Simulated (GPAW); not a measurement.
# Quasiparticle gap of Sr2HN (R-3m) in GPAW, part 2 of 2

Wanted: ground state, empty states, screening and self-energy for Sr2HN (R-3m).

GPAW 26.7.0; LDA and many-body steps on it, plane waves. Known limits of the many-body steps: not at the basis limit; no spin-orbit coupling.

So far. Step 3 (Bands along the symmetry lines): The gap is 1.708 eV, −0.006 eV from the run before at this level. Step 4 (Empty states on the mesh, 4×4×4 mesh, 277 bands): On this mesh the gap is 1.713 eV.

## 5. Screening and self-energy, 4×4×4 mesh, 124 bands, screening to 78 eV

Now the one-shot GW correction: screening in the RPA, then the self-energy of the levels asked for.

This step: G0W0 on LDA, plane waves, PAW.

File run.py:

```python
import json
import numpy as np
from gpaw.mpi import world
from gpaw.response.g0w0 import G0W0

gw = G0W0('full.gpw',
    filename='gw',
    kpts=[0, 6],
    bands=(11, 15),
    ecut=78,
    nbands=124,
    integrate_gamma='WS',
    ppa=True)
gw.calculate()
res = {mode: {k: v for k, v in r.items() if k != 'sigma_eskwn'}
       for mode, r in gw.all_results.items()}

if world.rank == 0:
    with open('result.json', 'w') as f:
        json.dump(res, f, default=lambda x: x.tolist())
```

The run is started by

```bash
$ mpirun -n 4 gpaw python run.py
```

Numbers of over 12 decimals in the logs are rounded to 6 here.

The program printed:

```text
Using integrator: PointIntegrator
FrequencyGridDescriptor(from 0.000+0.000j to 0.000+27.211j eV, 2 points)
Nonperiodic BCs:  [False False False]
Using integrator: PointIntegrator
FrequencyGridDescriptor(from 0.000+0.000j to 0.000+27.211j eV, 2 points)
Nonperiodic BCs:  [False False False]
  ___  _ _ _
 |   || | | |
 | | || | | |
 |__ ||_____|
 |___|

BZ k-points: Symmetries present (total): 12

  [... matrices ...]
64 k-points: 4 x 4 x 4 Monkhorst-Pack grid + [1/8,1/8,1/8]
13 k-points in the irreducible part of the Brillouin zone
       k-points in crystal coordinates                weights
   0:     0.00000000    0.00000000    0.00000000          1/64
   1:     0.25000000    0.00000000   -0.25000000          6/64
   2:     0.25000000    0.00000000    0.00000000          6/64
   3:     0.25000000    0.25000000   -0.25000000          6/64
   4:     0.25000000    0.25000000    0.00000000          6/64
   5:     0.25000000    0.25000000    0.25000000          2/64
   6:     0.50000000    0.00000000    0.00000000          3/64
   7:     0.50000000    0.25000000   -0.25000000          6/64
   8:     0.50000000    0.25000000    0.00000000         12/64
   9:     0.50000000    0.25000000    0.25000000          6/64
          ...
  12:     0.50000000    0.50000000    0.50000000          1/64

Distributing spins, k-points and bands (1 x 2 x 4) over 4 processes
Number of blocks: 1

Quasi particle states:
k-points (IBZ indices): [0, 6]
Band range: (11, 15)
  [... matrices ...]
Computational parameters:
Plane wave cut-off: 78 eV
Number of bands: 124
Coulomb cutoff: None
Broadening: 0.1 eV

fxc modes: GW
Kernel: RPA
Using Godby-Needs plasmon-pole approximation:
  Fitting energy: i*E0, E0 = 1.000 Hartree
Summing all q:

Calculating screened Coulomb potential
No Coulomb truncation
FrequencyGridDescriptor(from 0.000+0.000j to 0.000+27.211j eV, 2 points)
Removing empty qpoint cache files...

Calculating chi0 body with:
    Ground state adapter containing:
    Number of spins: 1
    Number of kpoints: 64
    Number of irreducible kpoints: 13
    Number of completely occupied states: 13
    Number of partially occupied states: 13
    Occupied states memory: 12.6953125 M / cpu

    Linear response parametrization:
    q_c: [0.0, 0.0, 0.0]
    Number of frequency points: 2
    Planewave cutoff: 78.0
    Number of bands: 124
    Number of planewaves: 129
    Broadening (eta): 1e-06
    comm.size: 4
    kncomm.size: 4
    blockcomm.size: 1

    Memory estimate of potentially large arrays:
        chi0_wGG: 0.507843 M / cpu
Integrating chi0 body.

Symmetries of q_c:
    Direct symmetries (Uq -> q): 12
    Indirect symmetries (TUq -> q): 0
In total 12 allowed symmetries.

  [... matrices ...]
13 groups of equivalent kpoints. 79.6875% reduction.

Integral kind: response function
Integrating chi0 head and wings.

Symmetries of q_c:
    Direct symmetries (Uq -> q): 12
    Indirect symmetries (TUq -> q): 0
In total 12 allowed symmetries.

  [... matrices ...]
13 groups of equivalent kpoints. 79.6875% reduction.

Integral kind: response function wings

Calculating chi0 body with:
    Ground state adapter containing:
    Number of spins: 1
    Number of kpoints: 64
    Number of irreducible kpoints: 13
    Number of completely occupied states: 13
    Number of partially occupied states: 13
    Occupied states memory: 12.6953125 M / cpu

    Linear response parametrization:
[... the further q-points ...]

Results:
f:      Occupation numbers
eps:     KS-eigenvalues [eV]
vxc:     KS vxc [eV]
exx:     Exact exchange [eV]
sigma:   Self-energies [eV]
dsigma:  Self-energy derivatives
Z:       Renormalization factors
qp:      QP-energies [eV]

k-point 0 (0): (0.000, 0.000, 0.000)                GW
band       f     eps     vxc     exx   sigma  dsigma       Z      qp
                                                                   GW
  11   1.000   4.168 -15.707 -18.784   2.990  -0.310   0.763   4.102
  12   1.000   4.168 -15.707 -18.784   2.990  -0.310   0.763   4.102
  13   0.000   8.673 -13.560  -8.679  -3.556  -0.275   0.784   9.713
  14   0.000   8.945 -11.569  -6.205  -4.169  -0.235   0.810   9.912

k-point 1 (6): (0.500, 0.000, 0.000)                GW
band       f     eps     vxc     exx   sigma  dsigma       Z      qp
                                                                   GW
  11   1.000   4.295 -15.820 -18.918   2.889  -0.306   0.766   4.135
  12   1.000   4.372 -16.227 -19.382   3.073  -0.310   0.763   4.310
  13   0.000   6.086  -9.339  -4.927  -3.633  -0.217   0.822   6.726
  14   0.000   7.167 -10.767  -5.774  -3.904  -0.222   0.818   8.057
```

Elapsed: 3 min, on 4 MPI ranks of Arm Neoverse V2, shared host; peak memory 2.2 GiB.

This step gave:

```yaml
g0w0_gap_on_the_points_computed: 2.416 eV
least_direct_g0w0_gap_on_the_computed_points: 2.416 eV
z_at_the_valence_top: 0.7634
z_at_the_conduction_bottom: 0.8218
starting_gap_on_the_mesh: 1.713 eV
k_of_the_valence_top: 0.5, 0, 0
k_of_the_conduction_bottom: 0.5, 0, 0
```

The gap on the mesh goes from 1.71 eV to 2.42 eV, a correction of +0.70 eV.

Limits: finite bands, cutoff and mesh; no spin-orbit coupling. v1 is the top filled band, c1 the lowest empty one. The levels before and after the correction (eV, zero at the valence-band top of each column):

```csv
,conduction bottom,valence top
Kohn-Sham,1.71,0.00
G0W0,2.42,0.00
```

```csv
,level,energy (eV)
Kohn-Sham,(0.5 0 0) v2,-0.078
Kohn-Sham,(0.5 0 0) v1,0.000
Kohn-Sham,(0.5 0 0) c1,1.714
Kohn-Sham,(0.5 0 0) c2,2.794
G0W0,(0.5 0 0) v2,-0.175
G0W0,(0.5 0 0) v1,0.000
G0W0,(0.5 0 0) c1,2.416
G0W0,(0.5 0 0) c2,3.746
```

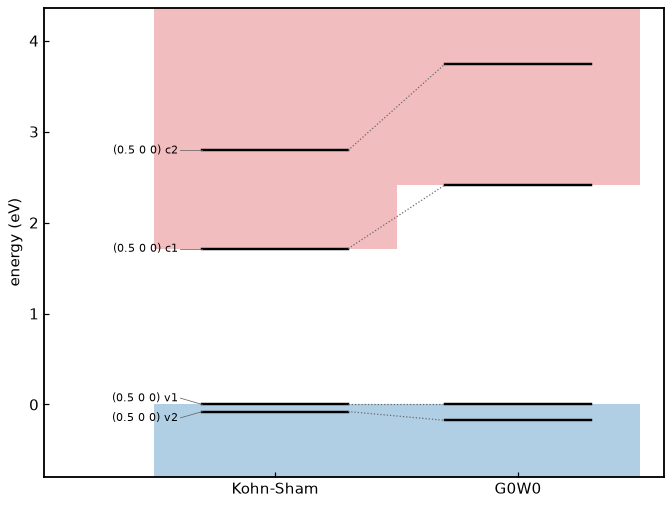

Levels before and after the correction. Shaded: valence and conduction bands.

## 6. Where the time went

Times are wall times on 4 MPI ranks of Arm Neoverse V2, shared host, good to a factor of about two.

```csv
step,time,share,memory (GiB)
ground state,37 s,11 %,0.96
bands along the symmetry lines,42 s,12 %,1.0
empty states on the mesh,85 s,25 %,3.2
screening and self-energy,3 min,52 %,2.2
```

## 7. Summary of results

```
LDA gap              : 1.71 eV, indirect (only 6 meV under the direct gap)
G0W0 gap on the mesh : 2.42 eV
GW settings          : 4×4×4 mesh, 124 bands, screening to 78 eV, Godby-Needs plasmon pole
known limits         : not at the basis limit; no spin-orbit coupling
```

In words: G0W0 moves the gap on the mesh from 1.71 eV to 2.42 eV (+0.70 eV), with Z of 0.76 and 0.82 at the edges. Only 2 of the mesh's irreducible points were corrected, so a valley elsewhere could overtake. The dearest step here is «screening and self-energy». Bands and cutoff are finite, so the gap is not at the basis limit. The miss can reach some tenths of an eV and take either sign; the mesh is an error of its own. These stock PAW sets were not made for GW. In the G0W0 run levels were corrected at 2 k points alone, so a gap called «on the mesh» is the least over those, and an edge elsewhere would be missed. The many-body steps are scalar-relativistic: spin-orbit coupling is not in them.

[Paths, hosts, dates, memory and timing lines, banners, echoed tables and standing remarks are left out of the program output.]

[Logs are printed without paths, hosts, clocks, repeated set-up lines and the standing remarks that a program may print on its own settings, such as how far it seeks lower states.]

[Runs of the session that timed out or met a known fault of the program may be left out.]

[Hosts, paths, dates, database ids (printed as entryN), source tags and the programs' standing remarks are cut or masked in the printed files.]
